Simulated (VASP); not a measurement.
# V3Sb2: structure and properties in VASP

Aim: relax V3Sb2, then compute properties on the relaxed cell. The steps: relaxing cell and atoms (LDA), second relaxation, density, ELF and potential (LDA), band structure (LDA), total and projected DOS (LDA), vibrations at Γ (LDA), volume scan with LDA, fit for LDA, total energy, forces and stress (LDA), changed input and bands along the symmetry lines (LDA), changed input. The start is a computed cell from the Materials Project.

Method: LDA, spin-polarised from a ferromagnetic start; plane waves and PAW (V_sv, Sb), in VASP 6.6.1.

## 1. The starting structure

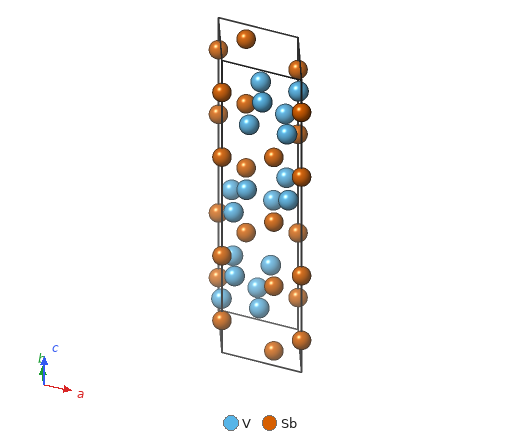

The cell as given, from a free direction (vanadium blue, antimony orange). This picture shows the conventional cell, with its axes. Some periodic images of atoms are drawn too.

Coordinates:

```cif
data_structure
_symmetry_space_group_name_H-M 'R-3m:H'
_symmetry_Int_Tables_number 166
_cell_length_a 5.5051
_cell_length_b 5.5051
_cell_length_c 20.3273
_cell_angle_alpha 90.000
_cell_angle_beta 90.000
_cell_angle_gamma 120.000
_cell_volume 533.50
loop_
_atom_site_label
_atom_site_type_symbol
_atom_site_symmetry_multiplicity
_atom_site_Wyckoff_symbol
_atom_site_fract_x
_atom_site_fract_y
_atom_site_fract_z
_atom_site_occupancy
V1 V 18 h 0.49178 0.50822 0.11105 1
Sb1 Sb 6 c 0.00000 0.00000 0.10975 1
Sb2 Sb 6 c 0.00000 0.00000 0.33112 1
```

## 2. Relaxing cell and atoms (LDA)

Properties are meant for the cell that this level of theory prefers, so cell and atoms are relaxed first (ISIF = 3) until forces and stress are small; EDIFFG sets the threshold. LDA, the lowest rung, knows the local density alone.

Contents of INCAR:

```
SYSTEM = V3Sb2
PREC = Accurate
ENCUT = 400
EDIFF = 1E-06
NELM = 100
ISMEAR = 1
SIGMA = 0.2
LREAL = .FALSE.
ALGO = Normal
GGA = CA
NBANDS = 72
ISPIN = 2
MAGMOM = 2 2 2 2 2 2 0 0 0 0
LASPH = .TRUE.
LMAXMIX = 4
LORBIT = 11
LWAVE = .FALSE.
LCHARG = .FALSE.
KPAR = 8
IBRION = 2
NSW = 60
ISIF = 3
EDIFFG = -0.01
```

Contents of POSCAR:

```
V3Sb2
1.0
   -5.5050852418      0.0000000000      0.0000000000
    2.7525426209     -4.7675436695      0.0000000000
    2.7525426209      1.5891812232      6.7757537157
V Sb
6 4
Direct
    0.7303196100      0.6028366100      0.3331562200
    0.7303196100      0.1274830000      0.3331562200
    0.2056732200      0.6028366100      0.3331562200
    0.7943267800      0.3971633900      0.6668437800
    0.2696803900      0.3971633900      0.6668437800
    0.2696803900      0.8725170000      0.6668437800
    0.2194911200      0.1097455600      0.3292366800
    0.7805088800      0.8902544400      0.6707633200
    0.6622321400      0.3311160700      0.9933482100
    0.3377678600      0.6688839300      0.0066517900
```

Contents of KPOINTS:

```
Automatic mesh
0
Gamma
6 6 6
0 0 0
```

The projector-augmented-wave data sets are V_sv and Sb (LDA family, release 64).

On the command line:

```
$ mpirun -np 8 vasp_std
```

Log:

```text
[banner, memory and clock lines left out]
running    8 mpi-ranks, on    1 nodes
 distrk:  each k-point on    1 cores,    8 groups
 distr:  one band on    1 cores,    1 groups

 POSCAR found type information on POSCAR V Sb
 POSCAR found :  2 types and      10 ions
|                                                                             |
|           W    W    AA    RRRRR   N    N  II  N    N   GGGG   !!!           |
|           W    W   A  A   R    R  NN   N  II  NN   N  G    G  !!!           |
|           W    W  A    A  R    R  N N  N  II  N N  N  G       !!!           |
|           W WW W  AAAAAA  RRRRR   N  N N  II  N  N N  G  GGG   !            |
|           WW  WW  A    A  R   R   N   NN  II  N   NN  G    G                |
|           W    W  A    A  R    R  N    N  II  N    N   GGGG   !!!           |
|                                                                             |
|     For optimal performance we recommend to set                             |
|       NCORE = 2 up to number-of-cores-per-socket                            |
|     NCORE specifies how many cores store one orbital (NPAR=cpu/NCORE).      |
|     This setting can greatly improve the performance of VASP for DFT.       |
|     The default, NCORE=1 might be grossly inefficient on modern             |
|     multi-core architectures or massively parallel machines. Do your        |
|     Unfortunately you need to use the default for GW and RPA                |
|     calculations (for HF NCORE is supported but not extensively tested      |
|     yet).                                                                   |
|                                                                             |

 LDA part: xc-table for (Slater(with rela. corr.)+CA(PZ))
 , standard interpolation
 POSCAR, INCAR and KPOINTS ok, starting setup
 FFT: planning ... GRIDC
 FFT: planning ... GRID_SOFT
 FFT: planning ... GRID
 WAVECAR not read
 entering main loop
       N       E                     dE             d eps       ncg     rms          rms(c)
DAV:   1     0.119433418676E+04    0.11943E+04   -0.46528E+04 10168   0.114E+03
DAV:   2    -0.139185914481E+02   -0.12083E+04   -0.11592E+04  9760   0.421E+02
DAV:   3    -0.834008250656E+02   -0.69482E+02   -0.66254E+02 11176   0.110E+02
DAV:   4    -0.854276664429E+02   -0.20268E+01   -0.20149E+01 10808   0.182E+01
DAV:   5    -0.854579177949E+02   -0.30251E-01   -0.30242E-01 10720   0.256E+00    0.469E+01
DAV:   6    -0.811836053160E+02    0.42743E+01   -0.44966E+01 10360   0.341E+01    0.117E+01
DAV:   7    -0.808190265453E+02    0.36458E+00   -0.70990E+00 10272   0.147E+01    0.109E+01
DAV:   8    -0.806029352486E+02    0.21609E+00   -0.12339E+00 10432   0.557E+00    0.292E+00
DAV:   9    -0.805843419512E+02    0.18593E-01   -0.13022E-01 11024   0.139E+00    0.953E-01
DAV:  10    -0.805819946020E+02    0.23473E-02   -0.17857E-02 10208   0.756E-01    0.465E-01
DAV:  11    -0.805821074198E+02   -0.11282E-03   -0.13010E-03 10904   0.167E-01    0.145E-01
DAV:  12    -0.805821268207E+02   -0.19401E-04   -0.27708E-04 10632   0.711E-02    0.639E-02
DAV:  13    -0.805821666453E+02   -0.39825E-04   -0.47556E-05 10136   0.295E-02    0.263E-02
DAV:  14    -0.805821750792E+02   -0.84339E-05   -0.53923E-06  9048   0.991E-03    0.122E-02
DAV:  15    -0.805821760150E+02   -0.93585E-06   -0.11637E-06  6568   0.571E-03
   1 F= -.80582176E+02 E0= -.80572889E+02  d E =-.805822E+02  mag=     0.0025
 curvature:   0.00 expect dE= 0.000E+00 dE for cont linesearch  0.000E+00
 trial: gam= 0.00000 g(F)=  0.172E-01 g(S)=  0.109E+01 ort = 0.000E+00 (trialstep = 0.100E+01)
 search vector abs. value=  0.111E+01
 bond charge predicted
       N       E                     dE             d eps       ncg     rms          rms(c)
DAV:   1    -0.104433742911E+03   -0.23852E+02   -0.47888E+02  9872   0.140E+02    0.563E+01
DAV:   2    -0.842578352455E+02    0.20176E+02   -0.12569E+02 10056   0.680E+01    0.175E+01
DAV:   3    -0.809703311338E+02    0.32875E+01   -0.10633E+01  9824   0.216E+01    0.689E+00
DAV:   4    -0.803832353991E+02    0.58710E+00   -0.26549E+00 10320   0.825E+00    0.485E+00
DAV:   5    -0.803485292547E+02    0.34706E-01   -0.71677E-02 10576   0.144E+00    0.308E+00
DAV:   6    -0.803320267451E+02    0.16503E-01   -0.34563E-02 10336   0.792E-01    0.400E-01
DAV:   7    -0.803317336463E+02    0.29310E-03   -0.23927E-03  9824   0.234E-01    0.172E-01
DAV:   8    -0.803317308705E+02    0.27758E-05   -0.11195E-04 10288   0.451E-02    0.603E-02
DAV:   9    -0.803317224933E+02    0.83772E-05   -0.17508E-05 10600   0.261E-02    0.273E-02
DAV:  10    -0.803317221184E+02    0.37492E-06   -0.14515E-06  7280   0.658E-03
   2 F= -.80331722E+02 E0= -.80321774E+02  d E =0.250454E+00  mag=     0.0000
[... from here on, the cycles between the ionic steps are left out ...]
   3 F= -.80829347E+02 E0= -.80819699E+02  d E =-.247171E+00  mag=     0.0000
   4 F= -.80829440E+02 E0= -.80819789E+02  d E =-.247264E+00  mag=    -0.0000
   5 F= -.80833643E+02 E0= -.80824323E+02  d E =-.420395E-02  mag=     0.0000
   6 F= -.80833993E+02 E0= -.80824809E+02  d E =-.455350E-02  mag=    -0.0000
   7 F= -.80833993E+02 E0= -.80824819E+02  d E =-.455349E-02  mag=     0.0000
   8 F= -.80834248E+02 E0= -.80825100E+02  d E =-.255119E-03  mag=    -0.0000
   9 F= -.80834257E+02 E0= -.80825112E+02  d E =-.263797E-03  mag=     0.0000
  10 F= -.80834260E+02 E0= -.80825123E+02  d E =-.267415E-03  mag=    -0.0000
  11 F= -.80834289E+02 E0= -.80825179E+02  d E =-.285131E-04  mag=     0.0000
  12 F= -.80834295E+02 E0= -.80825177E+02  d E =-.349183E-04  mag=     0.0000
 curvature:  -0.50 expect dE=-0.517E-04 dE for cont linesearch -0.816E-07
 trial: gam= 0.73314 g(F)=  0.283E-04 g(S)=  0.751E-04 ort = 0.499E-05 (trialstep = 0.771E+00)
 search vector abs. value=  0.193E-03
 bond charge predicted
       N       E                     dE             d eps       ncg     rms          rms(c)
DAV:   1    -0.808342714310E+02    0.24025E-04   -0.17390E-02 11776   0.152E+00    0.858E-02
DAV:   2    -0.808343914264E+02   -0.12000E-03   -0.25754E-03  9456   0.288E-01    0.484E-02
DAV:   3    -0.808343710999E+02    0.20326E-04   -0.95212E-05  9632   0.606E-02    0.223E-02
DAV:   4    -0.808343632642E+02    0.78356E-05   -0.19874E-05 10240   0.243E-02    0.808E-03
DAV:   5    -0.808343631499E+02    0.11438E-06   -0.12591E-06  5360   0.658E-03
  13 F= -.80834363E+02 E0= -.80825286E+02  d E =-.677819E-04  mag=    -0.0000
 trial-energy change:   -0.000068  1 .order   -0.000066   -0.000082   -0.000049
 step:   1.9009(harm=  1.9009)  dis= 0.00211  next Energy=   -80.834397 (dE=-0.102E-03)
 reached required accuracy - stopping structural energy minimisation
```

Run time: 5.8 min. Hardware: 8 MPI ranks of AMD EPYC 9R45, shared host; peak memory 4.1 GiB; 46 min of CPU time.

Lines that name or quote the potential files are left out of all logs, and their timing lines are given in words.

From OUTCAR (step 2):

```text
ion  position               nearest neighbor table
   1  0.730  0.603  0.333-   3 2.62   2 2.62   6 2.72   4 2.72   7 2.75   7 2.75   9 2.75  10 2.77
                             8 2.83   3 2.89   2 2.89
   2  0.730  0.127  0.333-   1 2.62   3 2.62   5 2.72   4 2.72   7 2.75   7 2.75   9 2.75  10 2.77
                             8 2.83   1 2.89   3 2.89
   3  0.206  0.603  0.333-   1 2.62   2 2.62   6 2.72   5 2.72   7 2.75   7 2.75   9 2.75  10 2.77
                             8 2.83   1 2.89   2 2.89
   4  0.794  0.397  0.667-   5 2.62   6 2.62   2 2.72   1 2.72   8 2.75   8 2.75  10 2.75   9 2.77
                             7 2.83   5 2.89   6 2.89
   5  0.270  0.397  0.667-   4 2.62   6 2.62   2 2.72   3 2.72   8 2.75   8 2.75  10 2.75   9 2.77
                             7 2.83   4 2.89   6 2.89
   6  0.270  0.873  0.667-   4 2.62   5 2.62   1 2.72   3 2.72   8 2.75   8 2.75  10 2.75   9 2.77
                             7 2.83   4 2.89   5 2.89
   7  0.219  0.110  0.329-   2 2.75   2 2.75   3 2.75   1 2.75   1 2.75   3 2.75   4 2.83   5 2.83
                             6 2.83
   8  0.781  0.890  0.671-   6 2.75   6 2.75   4 2.75   5 2.75   5 2.75   4 2.75   3 2.83   1 2.83
                             2 2.83
   9  0.662  0.331  0.993-   1 2.75   3 2.75   2 2.75   4 2.77   5 2.77   6 2.77  10 3.18  10 3.18
                            10 3.18
  10  0.338  0.669  0.007-   5 2.75   4 2.75   6 2.75   3 2.77   1 2.77   2 2.77   9 3.18   9 3.18
                             9 3.18

  LATTYP: Found a trigonal (rhomboedric) cell.
 ALAT       =     7.4841717148
 COS(alpha) =     0.7294730016

 Subroutine GETGRP returns: Found 12 space group operations
 (whereof 12 operations were pure point group operations)

The static configuration has the point symmetry D_3d.

 Found     32 irreducible k-points:

   k-points           NKPTS =     32   k-points in BZ     NKDIM =     32   number of bands    NBANDS=     72

   dimension x,y,z NGX =    36 NGY =   36 NGZ =   50
   dimension x,y,z NGXF=    72 NGYF=   72 NGZF=  100

   ENCUT  =  400.0 eV  29.40 Ry    5.42 a.u.   8.98  8.98 12.20*2*pi/ulx,y,z

   NELECT =      98.0000    total number of electrons

 k-points in reciprocal lattice and weights: Automatic mesh
   0.00000000  0.00000000  0.00000000       0.005
   0.16666667  0.00000000  0.00000000       0.028
   0.33333333  0.00000000  0.00000000       0.028
   0.50000000  0.00000000  0.00000000       0.014
   0.00000000  0.16666667 -0.00000000       0.028
   0.16666667  0.16666667  0.00000000       0.056
   0.33333333  0.16666667  0.00000000       0.056
   0.00000000  0.33333333 -0.00000000       0.028
   0.16666667  0.33333333  0.00000000       0.056
[...]
0.16666667  0.16666667  0.33333333       0.028
   0.00000000  0.00000000  0.50000000       0.005

 average (electrostatic) potential at core
       1 -69.8956       2 -69.8956       3 -69.8956       4 -69.8956       5 -69.8956
       6 -69.8956       7 -82.7695       8 -82.7695       9 -83.0700      10 -83.0700

 E-fermi :  10.4714

 spin component 1
 k-point     1 :       0.0000    0.0000    0.0000
  band No.  band energies     occupation
    ...
     45       9.2427      1.00000
     46       9.3862      1.00000
     47       9.7290      1.00000
     48       9.7290      1.00000
     49       9.9139      1.00029
     50      10.9770     -0.00102
     51      11.5172     -0.00000
     52      11.5172     -0.00000
     53      11.6694     -0.00000
     54      11.6694     -0.00000
    ...

 k-point     2 :       0.1667    0.0000    0.0000
  band No.  band energies     occupation
    ...
     45       9.2503      1.00000
     46       9.2846      1.00000
     47       9.7916      1.00001
     48       9.9154      1.00030
     49      10.3027      1.00033
     50      10.8928     -0.00557
     51      11.2957     -0.00000
     52      11.4962     -0.00000
     53      11.5972     -0.00000
     54      11.6942     -0.00000
    ...

 k-point     3 :       0.3333    0.0000    0.0000
  band No.  band energies     occupation
    ...
     44       9.2748      1.00000
     45       9.6157      1.00000
     46       9.8689      1.00009
     47       9.8790      1.00012
     48      10.1283      1.01788
     49      10.5503      0.19312
     50      10.5815      0.10326
     51      10.9464     -0.00199
     52      11.2391     -0.00000
     53      11.6198     -0.00000
    ...

 k-point     4 :       0.5000    0.0000    0.0000
  band No.  band energies     occupation
    ...
     45       9.6725      1.00000
     46       9.8648      1.00008
     47       9.9951      1.00194
     48      10.3014      1.00168
     49      10.4419      0.62299
     50      10.6228      0.02168
     51      10.6684     -0.02351
     52      11.0063     -0.00051
     53      11.4629     -0.00000
     54      11.5485     -0.00000
    ...

 k-point     5 :       0.0000    0.1667   -0.0000
  band No.  band energies     occupation
    ...
     45       9.3315      1.00000
     46       9.3581      1.00000
     47       9.8285      1.00003
     48       9.8631      1.00007
     49      10.2836      1.01755
     50      10.9035     -0.00460
     51      11.3894     -0.00000
     52      11.4636     -0.00000
     53      11.5620     -0.00000
     54      11.6240     -0.00000
    ...

 k-point     6 :       0.1667    0.1667    0.0000
  band No.  band energies     occupation
    ...
     44       9.2969      1.00000
     45       9.4384      1.00000
     46       9.5808      1.00000
     47       9.9046      1.00023
     48      10.1021      1.01271
     49      10.4951      0.40039
     50      10.6878     -0.03170
     51      11.1239     -0.00002
     52      11.4097     -0.00000
     53      11.4524     -0.00000
    ...

  Total        0.0202101      0.0202101      0.0665920      0.0000000      0.0000000      0.0000000
  in kB        0.1924572      0.1924572      0.6341437      0.0000000      0.0000000      0.0000000
  external PRESSURE =       0.3396860 kB  Pullay stress =       0.0000000 kB

  energy-cutoff  :      400.00
  volume of cell :      168.25
      direct lattice vectors                 reciprocal lattice vectors
    -5.398800990 -0.000000000 -0.000000000    -0.185226313 -0.106940461  0.100020462
     2.699400495 -4.675498808  0.000000000     0.000000000 -0.213880923  0.050010231
     2.699400495  1.558499603  6.665302792    -0.000000000  0.000000000  0.150030693

 POSITION                                       TOTAL-FORCE (eV/Angst)
 -----------------------------------------------------------------------------------
     -1.42182     -2.29611      2.20975        -0.003141      0.001814     -0.000449
     -2.69940     -0.08328      2.20975        -0.000000     -0.003627     -0.000449
      1.42182     -2.29611      2.20975         0.003141      0.001814     -0.000449
     -1.42182     -0.82089      4.45555        -0.003141     -0.001814      0.000449
      1.42182     -0.82089      4.45555         0.003141     -0.001814      0.000449
      2.69940     -3.03372      4.45555        -0.000000      0.003627      0.000449
     -0.00000      0.00000      2.19525         0.000000      0.000000      0.009115
     -0.00000     -3.11700      4.47005        -0.000000     -0.000000     -0.009115
      0.00000      0.00000      6.61718        -0.000000     -0.000000     -0.002434
     -0.00000     -3.11700      0.04813        -0.000000      0.000000      0.002434
 -----------------------------------------------------------------------------------
    total drift:                                0.000000     -0.000000      0.000000

  FREE ENERGIE OF THE ION-ELECTRON SYSTEM (eV)
  ---------------------------------------------------
  free  energy   TOTEN  =       -80.8343631499 eV

  energy  without entropy=      -80.8071307600  energy(sigma->0) =      -80.82528569

 reached required accuracy - stopping structural energy minimisation

 total charge
# of ion       s       p       d       tot
------------------------------------------
    1        2.279   6.212   3.221  11.712
    2        2.279   6.212   3.221  11.712
    3        2.279   6.212   3.221  11.712
    4        2.279   6.212   3.221  11.712
    5        2.279   6.212   3.221  11.712
    6        2.279   6.212   3.221  11.712
    7        1.098   1.436   0.087   2.621
    8        1.098   1.436   0.087   2.621
    9        1.130   1.368   0.074   2.573
   10        1.130   1.368   0.074   2.573
--------------------------------------------------
tot         18.130  42.877  19.650  80.658

 magnetization (x)
# of ion       s       p       d       tot
------------------------------------------
    1        0.000   0.000  -0.000  -0.000
    2        0.000   0.000  -0.000  -0.000
    3        0.000   0.000  -0.000  -0.000
    4        0.000   0.000  -0.000  -0.000
    5        0.000   0.000  -0.000  -0.000
    6        0.000   0.000  -0.000  -0.000
    7       -0.000  -0.000  -0.000  -0.000
    8       -0.000  -0.000  -0.000  -0.000
    9       -0.000  -0.000  -0.000  -0.000
   10       -0.000  -0.000  -0.000  -0.000
--------------------------------------------------
tot          0.000  -0.000  -0.000  -0.000

[... 1 further part left out ...]
```

CONTCAR:

```
V3Sb2
   1.00000000000000
    -5.3988009901598213   -0.0000000000000000   -0.0000000000000000
     2.6994004950799106   -4.6754988075514596    0.0000000000003828
     2.6994004950799106    1.5584996025492996    6.6653027918422803
  V               Sb
     6     4
Direct
     0.7299257438779825    0.6016045547890104    0.3315302986669915
     0.7299257438779810    0.1283211890889633    0.3315302986669917
     0.2032091095780265    0.6016045547890104    0.3315302986669915
     0.7967908904219736    0.3983954452109896    0.6684697013330086
     0.2700742561220175    0.3983954452109896    0.6684697013330086
     0.2700742561220190    0.8716788109110367    0.6684697013330084
     0.2195697717833855    0.1097848858916930    0.3293546576750779
     0.7804302282166147    0.8902151141083070    0.6706453423249221
     0.6618531399829464    0.3309265699914732    0.9927797099744197
     0.3381468600170535    0.6690734300085267    0.0072202900255803
```

The moments of the start collapse, so the state is non-magnetic; other starts or orders were not tried. The run keeps the 12 symmetry operations of its start, so it cannot find a distortion of lower symmetry.

(Part 1 of 7 ends here.)

[Lines on the potential files, build, host, timing and source positions are cut from VASP's logs without a mark.]

[Logs are printed without paths, hosts, clocks, repeated set-up lines and the standing remarks that a program may print on its own settings, such as how far it seeks lower states.]

[Hosts, paths, dates, database ids (printed as entryN), source tags and the programs' standing remarks are cut or masked in the printed files.]

[A measured line is paired with the nearest computed mode of its activity, which favours agreement.]

[In band tables of VASP the shares of atoms and orbitals are scaled to a sum of 1 inside the atoms' spheres.]
